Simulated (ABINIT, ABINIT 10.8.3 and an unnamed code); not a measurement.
## Do two plane-wave codes agree on GaCuSe2 (I-42d)?

Aim: repeat a many-body step on GaCuSe2 (I-42d) in a second program.

Method: PBE and many-body steps on it, plane waves, in ABINIT 10.8.3 and the unnamed code.

In doubt: a PseudoDojo file used here is known to give poor structures and forces, which bears on pressures, cells, forces and phonons.

### Step 1. Set-up

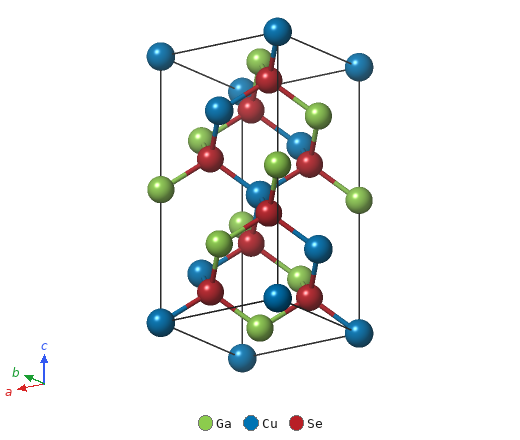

The starting structure, seen from a free direction (gallium green, copper blue, selenium red). This picture shows the conventional cell, with its axes. Bonds to atoms that aren't drawn are left out. Some periodic images of atoms are drawn too.

The cell and positions come from the Crystallography Open Database and are kept as given unless a step says otherwise.

### Step 2. Empty states on the mesh, 2×2×2 mesh, 406 bands

This step: ABINIT 10.8.3; DFT, PBE, plane waves, norm-conserving pseudopotentials.

The sums over transitions need many empty states on a uniform mesh; this step solves for them.

Input file run.abi:

```
acell 3*1.0 Angstrom
rprim 
  -2.809550000000 2.809550000000 5.513000000000
  2.809550000000 -2.809550000000 5.513000000000
  2.809550000000 2.809550000000 -5.513000000000
ntypat 3
znucl 31 29 34
natom 8
typat 1 1 2 2 3 3 3 3
xred 
  0.500000000000 0.500000000000 0.000000000000
  0.250000000000 0.750000000000 0.500000000000
  0.000000000000 0.000000000000 0.000000000000
  0.750000000000 0.250000000000 0.500000000000
  0.375000000000 0.375620000000 0.500620000000
  0.624380000000 0.125000000000 0.999380000000
  0.875000000000 0.874380000000 0.499380000000
  0.125620000000 0.625000000000 0.000620000000
pp_dirpath "pseudos"
pseudos "Ga.upf, Cu.upf, Se.upf"
ecut 50
ngkpt 2 2 2
nshiftk 1
shiftk 0 0 0
kptopt 1
chksymbreak 0
iscf -2
irdden 1
istwfk *1
nband 406
nbdbuf 36
tolwfr 1e-09
nstep 60
prtvol 0
indata_prefix "in"
outdata_prefix "out"
tmpdata_prefix "tmp"
```

The run is started by

```console
> OMP_NUM_THREADS=4 mpirun -n 4 abinit run.abi > log
```

Numbers of over 12 decimals in the logs are rounded to 6 here.

The log of the run:

```text
.Version 10.8.3 of ABINIT. v10.8.2 released Aug 2026.

 Symmetries : space group I-4 2 d (#122); Bravais tI (body-center tetrag.)
[... echo of the input left out ...]
== DATASET  1 ==================================================================
-   mpi_nproc: 4, omp_nthreads: 4 (-1 if OMP is not activated)

--- !DatasetInfo
iteration_state: {dtset: 1, }
dimensions: {natom: 8, nkpt: 4, mband: 406, nsppol: 1, nspinor: 1, nspden: 1, mpw: 19844, }
cutoff_energies: {ecut:  50.0, pawecutdg:  -1.0, }
[...]
2.98130    2.99133    2.99275    2.99275    3.00081    3.00401    3.00929    3.03482
   3.03485    3.03696    3.03787    3.03838    3.04353    3.05466    3.05471    3.06309
   3.06329    3.08334    3.08526    3.08606    3.09453    3.10246
 prteigrs : prtvol=0 or 1, do not print more k-points.

== END DATASET(S) ==============================================================
================================================================================

 -outvars: echo values of variables after computation  --------
            nband         406
             nkpt           4
          spgroup         122
 [... the other variables as echoed above ...]

 Calculation completed.
```

This step gave:

- gap: 0.2242 eV
- k of the valence top: 0, 0, 0
- k of the conduction bottom: 0, 0, 0
- least direct gap: 0.2242 eV
- k points computed: 4
- lowest point of the top converged band, above the valence top: 71.3575 eV

On this mesh the gap is 0.224 eV.

The density comes from a self-consistent run that is not shown.

### Step 3. Screening, 2×2×2 mesh, 203 bands, screening to 114.3 eV

The RPA dielectric matrix is built and inverted for each q.

This step: RPA screening on PBE, plane waves, norm-conserving pseudopotentials.

run.abi, as its differences from that of step 2:

```diff
@@ -26,10 +26,11 @@
 chksymbreak 0
-iscf -2
-irdden 1
 istwfk *1
-nband 406
-nbdbuf 36
-tolwfr 1e-09
-nstep 60
-prtvol 0
+occopt 1
+irdwfk 1
+optdriver 3
+nband 203
+ecuteps 4.2
+inclvkb 2
+awtr 1
+symchi 1
 indata_prefix "in"
@@ -37 +38,2 @@
 tmpdata_prefix "tmp"
+gwmem 10
```

The run is started by

```console
> OMP_NUM_THREADS=1 mpirun -n 16 abinit run.abi > log
```

The log of the run:

```text
.Version 10.8.3 of ABINIT. v10.8.2 released Aug 2026.

 Symmetries : space group I-4 2 d (#122); Bravais tI (body-center tetrag.)
[... echo of the input left out ...]
== DATASET  1 ==================================================================
-   mpi_nproc: 16, omp_nthreads: 1 (-1 if OMP is not activated)

--- !DatasetInfo
iteration_state: {dtset: 1, }
dimensions: {natom: 8, nkpt: 4, mband: 203, nsppol: 1, nspinor: 1, nspden: 1, mpw: 19844, }
cutoff_energies: {ecut:  50.0, pawecutdg:  -1.0, }
electrons: {nelect:   1.76000000E+02, charge:   0.00000000E+00, occopt:   1.00000000E+00, tsmear:   1.00000000E-02, }

 SCREENING: Calculation of the susceptibility and dielectric matrices

 Based on a program developped by R.W. Godby, V. Olevano, G. Onida, and L. Reining.
 Incorporated in ABINIT by V. Olevano, G.-M. Rignanese, and M. Torrent.
.Using double precision arithmetic ; gwpc =  8

[... cell and pseudopotentials left out ...]
--------------------------------------------------------------------------------

 ==== K-mesh for the wavefunctions ====
 Number of points in the irreducible wedge :     4
[... list of points left out ...]
 Together with  8 symmetry operations and time-reversal symmetry
 yields     8 points in the full Brillouin Zone.

 ==== Q-mesh for the screening function ====
 Number of points in the irreducible wedge :     4
[... list of points left out ...]
 Together with  8 symmetry operations and time-reversal symmetry
 yields     8 points in the full Brillouin Zone.

 setmesh: FFT mesh size selected  =   120x  120x  120
          total number of points  =      1728000

 vcoul_init : cutoff-mode = AUXILIARY_FUNCTION
 q-points for optical limit:   1
     1)      0.000010    0.000020    0.000030

- screening: taking advantage of time-reversal symmetry
- Maximum band index for partially occupied states nbvw = 88
- Remaining bands to be divided among processors   nbcw = 115
- Number of bands treated by each node ~7

 Number of electrons calculated from density =  176.0000; Expected =  176.0000
 average of density, n =  0.149829
 r_s =    1.1680
 omega_plasma =   37.3382 [eV]

 calculating chi0 at frequencies [eV] :
  1    0.000000E+00    0.000000E+00
  2    0.000000E+00    3.733816E+01

--------------------------------------------------------------------------------
  q-point number  1        q = ( 0.000000, 0.000000, 0.000000) [r.l.u.]
--------------------------------------------------------------------------------
[... chi0 elements left out ...]
 For q-point:  0.000010 0.000020 0.000030
  dielectric constant = 338.8199
  dielectric constant without local fields = 373.7697

  Average fulfillment of the sum rule on Im[epsilon] for q-point    1 :     21.60  [%]
[... wings left out ...]
  q-point number  2        q = ( 0.500000, 0.000000, 0.000000) [r.l.u.]
--------------------------------------------------------------------------------
[... chi0 elements left out ...]
  Average fulfillment of the sum rule on Im[epsilon] for q-point    2 :     23.30  [%]

 [... 2 further q-points ...]
```

This step gave:

- ε∞ with local fields, on this mesh, along the program's q direction: 338.8
- the same without local fields: 373.8
- plasma frequency: 37.34 eV
- plane waves in the screening matrix: 461

Local fields lower ε∞ by 9 %. The value itself is an artefact of the mesh, where one narrow direct gap carries too much weight.

### Step 4. ABINIT, norm-conserving, Godby-Needs plasmon pole

The self-energy is evaluated for the states that the input lists, and the levels follow from it, in one-shot runs by the linearised quasiparticle equation.

This step: G0W0 on PBE, plane waves, norm-conserving pseudopotentials.

run.abi, as its differences from that of step 3:

```diff
@@ -29,8 +29,15 @@
 irdwfk 1
-optdriver 3
+optdriver 4
 nband 203
+gwcalctyp 0
+ecutsigx 50
+symsigma 1
+nkptgw 1
+kptgw 
+  0.0000000000 0.0000000000 0.0000000000
+bdgw 
+  86 90
 ecuteps 4.2
-inclvkb 2
-awtr 1
-symchi 1
+irdscr 1
+ppmodel 1
 indata_prefix "in"
@@ -38,2 +45,2 @@
 tmpdata_prefix "tmp"
-gwmem 10
+gwmem 00
```

The log of the run:

```text
.Version 10.8.3 of ABINIT. v10.8.2 released Aug 2026.

 Symmetries : space group I-4 2 d (#122); Bravais tI (body-center tetrag.)
[... echo of the input left out ...]
== DATASET  1 ==================================================================
-   mpi_nproc: 16, omp_nthreads: 1 (-1 if OMP is not activated)

--- !DatasetInfo
iteration_state: {dtset: 1, }
dimensions: {natom: 8, nkpt: 4, mband: 203, nsppol: 1, nspinor: 1, nspden: 1, mpw: 19844, }
cutoff_energies: {ecut:  50.0, pawecutdg:  -1.0, }
electrons: {nelect:   1.76000000E+02, charge:   0.00000000E+00, occopt:   1.00000000E+00, tsmear:   1.00000000E-02, }

 SIGMA: Calculation of the GW corrections

 Based on a program developped by R.W. Godby, V. Olevano, G. Onida, and L. Reining.
 Incorporated in ABINIT by V. Olevano, G.-M. Rignanese, and M. Torrent.
.Using double precision arithmetic ; gwpc =  8

[... cell and pseudopotentials left out ...]
--------------------------------------------------------------------------------

 ==== K-mesh for the wavefunctions ====
 Number of points in the irreducible wedge :     4
[... list of points left out ...]
 Together with  8 symmetry operations and time-reversal symmetry
 yields     8 points in the full Brillouin Zone.

 ==== Q-mesh for screening function ====
 Number of points in the irreducible wedge :     4
[... list of points left out ...]
 Together with  8 symmetry operations and time-reversal symmetry
 yields     8 points in the full Brillouin Zone.

 vcoul_init : cutoff-mode = AUXILIARY_FUNCTION
 q-points for optical limit:   1
     1)      0.000010    0.000020    0.000030
 setmesh: FFT mesh size selected  =   180x  180x  180
          total number of points  =      5832000

 Number of electrons calculated from density =  176.0000; Expected =  176.0000
 average of density, n =  0.149829
 r_s =    1.1680
 omega_plasma =   37.3382 [eV]

 === KS Band Gaps ===
  >>>> For spin  1
   Minimum direct gap =   0.2244 [eV], located at k-point      :   0.0000  0.0000  0.0000
   Fundamental gap    =   0.2244 [eV], Top of valence bands at :   0.0000  0.0000  0.0000
                                       Bottom of conduction at :   0.0000  0.0000  0.0000
 SIGMA fundamental parameters:
 PLASMON POLE MODEL  1
 number of plane-waves for SigmaX                19805
 number of plane-waves for SigmaC and W            461
 number of plane-waves for wavefunctions         19805
 number of bands                                   203
 number of independent spin polarizations            1
 number of spinorial components                      1
 number of k-points in IBZ                           4
 number of q-points in IBZ                           4
 number of symmetry operations                       8
 number of k-points in BZ                            8
 number of q-points in BZ                            8
 number of frequencies for dSigma/dE                 9
 frequency step for dSigma/dE [eV]                0.25
 number of omega for Sigma on real axis              0
 max omega for Sigma on real axis  [eV]           0.00
 zcut for avoiding poles [eV]                     0.10

 EPSILON^-1 parameters (SCR file):
 dimension of the eps^-1 matrix on file            461
 dimension of the eps^-1 matrix used               461
 number of plane-waves for wavefunctions         19805
 number of bands                                   203
 number of q-points in IBZ                           4
 number of frequencies                               2
 number of real frequencies                          1
 number of imag frequencies                          1

 matrix elements of self-energy operator (all in [eV])

 Perturbative Calculation

--- !SelfEnergy_ee
iteration_state: {dtset: 1, }
kpoint     : [   0.000,    0.000,    0.000, ]
spin       : 1
KS_gap     :    0.224
QP_gap     :    0.597
Delta_QP_KS:    0.373
data: !SigmaeeData |
     Band     E0 <VxcDFT>   SigX SigC(E0)      Z dSigC/dE  Sig(E)    E-E0       E
       86   5.675 -23.582 -27.497   4.501   0.758  -0.319 -23.137   0.445   6.120
       87   5.675 -23.582 -27.497   4.501   0.758  -0.319 -23.137   0.445   6.120
       88   5.803 -23.857 -27.887   4.621   0.757  -0.321 -23.409   0.447   6.250
       89   6.027 -13.773  -9.748  -3.016   0.813  -0.230 -12.953   0.820   6.848
       90   7.704 -11.977  -8.460  -2.944   0.815  -0.227 -11.511   0.466   8.171

== END DATASET(S) ==============================================================
================================================================================

 -outvars: echo values of variables after computation  --------
           etotal      0.0000000000E+00
            nband         203
             nkpt           4
          spgroup         122
 [... the other variables as echoed above ...]

 Calculation completed.
```

This step gave:

- G0W0 gap on the points computed: 0.5980 eV
- starting gap on the mesh: 0.2242 eV
- k of the valence top: 0, 0, 0
- k of the conduction bottom: 0, 0, 0
- Z at the valence top: 0.757
- Z at the conduction bottom: 0.813
- least direct G0W0 gap on the computed points: 0.5980 eV

The gap on the mesh goes from 0.22 eV to 0.60 eV, a correction of +0.37 eV.

### Step 5. The unnamed code, norm-conserving, Godby-Needs plasmon pole

This step: unnamed code; G0W0 on PBE, plane waves, norm-conserving pseudopotentials.

Now the one-shot GW correction: screening in the RPA, then the self-energy of the levels asked for.

Input file input.yaml:

```yaml
crystal:
  lattice:
    - [-2.80955, 2.80955, 5.513]
    - [2.80955, -2.80955, 5.513]
    - [2.80955, 2.80955, -5.513]
  atoms:
    - { symbol: Ga, position: [0.5, 0.5, 0.0] }
    - { symbol: Ga, position: [0.25, 0.75, 0.5] }
    - { symbol: Cu, position: [0.0, 0.0, 0.0] }
    - { symbol: Cu, position: [0.75, 0.25, 0.5] }
    - { symbol: Se, position: [0.375, 0.37562, 0.50062] }
    - { symbol: Se, position: [0.62438, 0.125, 0.99938] }
    - { symbol: Se, position: [0.875, 0.87438, 0.49938] }
    - { symbol: Se, position: [0.12562, 0.625, 0.00062] }
kpoints:
  mp_grid: { grid: [2, 2, 2] }
hamiltonian:
  xc: pbe
  pseudopotentials: { kind: nc, accuracy: stringent }
scf:
  occupations: { method: fixed }
gw:
  n_empty_bands: 115
  ecut_chi: 114.29
  qp_bands: [v2, c2]
  qp_kpoints: [[0.0, 0.0, 0.0]]
  screening: { model: godby_needs }
  pair_densities: pseudo
  plasmon_pole_fit_frequency: 37.3382
basis:
  ecutwfc: 1360.57
```

The run is started by

```console
> dft run input.yaml --threads 16 --pin off --max-ram 29491MiB --backend cpu --events-out ev --progress --plain --runs-dir out
```

The log of the run:

```text
Warning: basis.ecutwfc = 1360.57 eV is below the records' recommended 1551.049016 eV, and the density's cutoff is lower with it unless basis.ecutrho_ratio is high enough to keep the records' density cutoff: compare with a run at a higher cutoff
Engine: dft, aarch64-unknown-linux-gnu
Pseudopotentials: kind: nc
Pseudopotential: Ga, nc, valence charge 21, recommended cutoff 1551.049016 eV (normal), Ga.nc.paw (PseudoDojo's, or run here from an input of PseudoDojo's; its table is named by hamiltonian.pseudopotentials.accuracy)
Pseudopotential: Cu, nc, valence charge 19, recommended cutoff 1414.992085 eV (normal), Cu.nc.paw (PseudoDojo's, or run here from an input of PseudoDojo's; its table is named by hamiltonian.pseudopotentials.accuracy)
Pseudopotential: Se, nc, valence charge 24, recommended cutoff 1414.992085 eV (normal), Se.nc.paw (PseudoDojo's, or run here from an input of PseudoDojo's; its table is named by hamiltonian.pseudopotentials.accuracy)
Functional definition: PBE
  parameter kappa = 0.804
  parameter beta = 0.066725
  exchange = pbe_x(kappa = kappa, mu = beta*pi^2/3)
  correlation = pbe_c(beta = beta)
Crystal: 8 atoms, lattice volume = 174.069 Å³
Basis set: ecut = 1360.57 eV, 19805 PW (Γ)
Bands: 106, of which v1, the nominal top of the filled ones, is band 88 counted from 1 (87 counted from 0)
Symmetry: 8 space group operations
Space group: I-42d (ITA 122), of the structure as read, at distance tolerance 5.6e-5 Å
k-points: 4 of 8
Non-local potential: Ga, projectors of the file, l = 0: 2, l = 1: 2, l = 2: 2
Non-local potential: Cu, projectors of the file, l = 0: 2, l = 1: 2, l = 2: 2
Non-local potential: Se, projectors of the file, l = 0: 2, l = 1: 2, l = 2: 2
Initial density: superposition of atomic densities (chi_scale 0.1, normalization cell, long waves kept (reshape's long-wave potential 0.01 eV rms))
Initial wavefunctions: pseudopotential atomic-orbital guess
Functional: x = pbe(κ = 0.804, μ = 0.219515), c = pbe(β = 0.066725)
SCF iter   1: F=—  HF=-60860.641228 eV  |F-HF|=—  |Δ(HF+E_count)|=         —  Δρ=9.72e-2  dr2=1.24e1  ethr=3.10e-3  ⟨swp⟩=5.0  Hψ=1279  notcnv=0  defer=62
preconditioner: auto → Resta (q_TF=auto, 2.733 Å⁻¹)  ε∞=3.7  [insulator: Δε(μ)=0.270 eV  Ē_g=14.447 eV  n_scr=60 (ndim 8)  ℏωp=23.9 eV  f_vac=0.161  ε∞_Penn≈3.7]
SCF iter   2: F=—  HF=-60856.690750 eV  |F-HF|=—  |Δ(HF+E_count)|=    3.95e0  Δρ=4.09e-2  dr2=2.08e0  ethr=3.10e-3  ⟨swp⟩=3.0  Hψ=855  notcnv=0  defer=60
SCF iter   3: F=—  HF=-60856.437347 eV  |F-HF|=—  |Δ(HF+E_count)|=   2.53e-1  Δρ=3.14e-2  dr2=1.18e0  ethr=1.18e-3  ⟨swp⟩=3.0  Hψ=754  notcnv=0  defer=63
SCF iter   4: F=—  HF=-60856.214032 eV  |F-HF|=—  |Δ(HF+E_count)|=   2.23e-1  Δρ=1.00e-2  dr2=1.01e-1  ethr=6.69e-4  ⟨swp⟩=2.0  Hψ=537  notcnv=0  defer=64
SCF iter   5: F=—  HF=-60856.203925 eV  |F-HF|=—  |Δ(HF+E_count)|=   1.01e-2  Δρ=3.46e-3  dr2=1.38e-2  ethr=5.74e-5  ⟨swp⟩=2.0  Hψ=466  notcnv=0  defer=64
SCF iter   6: F=—  HF=-60856.203927 eV  |F-HF|=—  |Δ(HF+E_count)|=   1.77e-6  Δρ=1.15e-3  dr2=1.53e-3  ethr=7.82e-6  ⟨swp⟩=2.0  Hψ=476  notcnv=0  defer=64
SCF iter   7: F=—  HF=-60856.204656 eV  |F-HF|=—  |Δ(HF+E_count)|=   7.29e-4  Δρ=3.88e-4  dr2=1.18e-4  ethr=8.72e-7  ⟨swp⟩=2.0  Hψ=516  notcnv=0  defer=64
SCF iter   8: F=—  HF=-60856.204716 eV  |F-HF|=—  |Δ(HF+E_count)|=   5.99e-5  Δρ=1.30e-4  dr2=1.66e-5  ethr=6.68e-8  ⟨swp⟩=2.0  Hψ=785  notcnv=0  defer=61
SCF iter   9: F=—  HF=-60856.204727 eV  |F-HF|=—  |Δ(HF+E_count)|=   1.11e-5  Δρ=3.53e-5  dr2=9.64e-7  ethr=9.42e-9  ⟨swp⟩=2.0  Hψ=521  notcnv=0  defer=56
SCF iter  10: F=-60856.204728 eV  HF=-60856.204728 eV  |F-HF|=1.47e-8  |Δ(HF+E_count)|=   5.98e-7  Δρ=6.92e-6  dr2=3.74e-8  ethr=5.68e-11  ⟨swp⟩=11.5  Hψ=2335  notcnv=0
SCF 1 converged in 10 iterations: F = -60856.204728 eV  dr2 = 3.74e-8
NSCF: frozen V_eff on 4 k-points
G₀W₀ screening: q 1/4
[... further progress lines ...]
NSCF: frozen V_eff on 1 k-points
NSCF: frozen V_eff on 1 k-points
[...]
SCF converged after 10 iterations
Free energy (F): -60856.204728 eV
Harris-Foulkes:  -60856.204728 eV  (|F-HF|=1.47e-8)
Internal energy: -60856.204728 eV  (E = F + TS)
E sigma→0 (E₀):  -60856.204728 eV
Fermi energy:    10.140894 eV
--- Per-component energies (eV) ---
  E_band       = -8901.146965
  E_kinetic    = 27517.301972
  E_local      = -66418.024054  (includes V_loc(G=0)·N_el)
  E_nonlocal   = -14639.122642
  E_hartree    = 25610.688071
  E_xc         = -5863.386168
  E_vxc        = -6582.651814  (∫ρ·V_xc dr)
  E_ewald      = -27063.661907
  E_smearing   = -0.000000  (= −TS)
  E_closure    = 0.000000  (closes the sum)
  Σ components = -60856.204728   (vs F -60856.204728, Δ=0.00e0)
--- Band table (eV) ---
  k-point 0: bands = [... 84 lower, 8.6133, 10.0077, 10.0077, 10.1409, 10.3504, 12.0255, 12.3971, 14.1023, ... 14 higher]
  k-point 1: bands = [... 84 lower, 9.3194, 9.3194, 9.6375, 9.6375, 11.3057, 11.3057, 13.4377, 13.4377, ... 14 higher]
  k-point 2: bands = [... 84 lower, 8.7966, 8.9207, 9.0418, 9.5846, 12.3156, 12.7059, 13.3479, 14.2569, ... 14 higher]
  k-point 3: bands = [... 84 lower, 8.9080, 8.9080, 9.2286, 9.2286, 11.9992, 11.9992, 12.0806, 12.0806, ... 14 higher]
--- G₀W₀: ω_p = 37.3382 eV, 8 q-points, 115 empty bands' worth ---
  eigenvalues of the whole cell's RPA ε∞ on this k-mesh (on a slab, of 1 + 4πα/V) = 317.4867, 317.4867, 1211.1160; static W/v taken at q = 0 is 0.002029
  GN-PPA: 620556/1846645 pairs with Re ω̃² < 0 across q-mesh
  bands read: the sum over 203 bands ends inside a degenerate multiplet in 2 slots, whose members it reads at an even weight; the widest, k=1: bands 203 to 204 (counted from 1) at 1/2 each
    ik  band        ε_KS         Σx   Σc(E_QP)       V_xc       Z   E_QP_lin       E_QP  E_QP is
     0    87     10.0077   -28.3625     4.9098   -23.5704  0.7517    10.1252    10.1254  root
     0    88     10.1409   -28.7610     5.0298   -23.8515  0.7508    10.2611    10.2613  root
     0    89     10.3504    -9.7755    -3.5442   -13.7879  0.7982    10.8200    10.8187  root
     0    90     12.0255    -8.5065    -3.3706   -12.0037  0.8015    12.1523    12.1521  root
```

Wall time 21 s (16 threads); peak memory 2.6 GiB; 4.3 min of CPU time.

This step gave:

```
G0W0 gap on the points computed : 0.5574 eV
starting gap on the mesh        : 0.2095 eV
Z at the valence top            : 0.7508
Z at the conduction bottom      : 0.7982
k of the valence top            : 0, 0, 0
k of the conduction bottom      : 0, 0, 0
gap by the linearised equation  : 0.5589 eV
```

Against G0W0 in ABINIT (2×2×2 mesh, 203 bands, screening to 114.3 eV, Godby-Needs plasmon pole), the gap moves by −0.041 eV.

[end of part 1 of 2]

[Paths, hosts, dates, memory and timing lines, banners, echoed tables and standing remarks are left out of the program output.]

[Logs are printed without paths, hosts, clocks, repeated set-up lines and the standing remarks that a program may print on its own settings, such as how far it seeks lower states.]

[Runs of the session that timed out or met a known fault of the program may be left out.]

[Hosts, paths, dates, database ids (printed as entryN), source tags and the programs' standing remarks are cut or masked in the printed files.]

[G0W0 gaps are taken among the corrected bands and points alone; a level outside them can change the order at an edge.]

[Where the unnamed code stands beside ABINIT at settings called matched, ABINIT's density can come from a denser mesh and the files from another edition; pairs whose starting gaps differed by over 0.03 eV were left out, so agreement reads better than it is.]
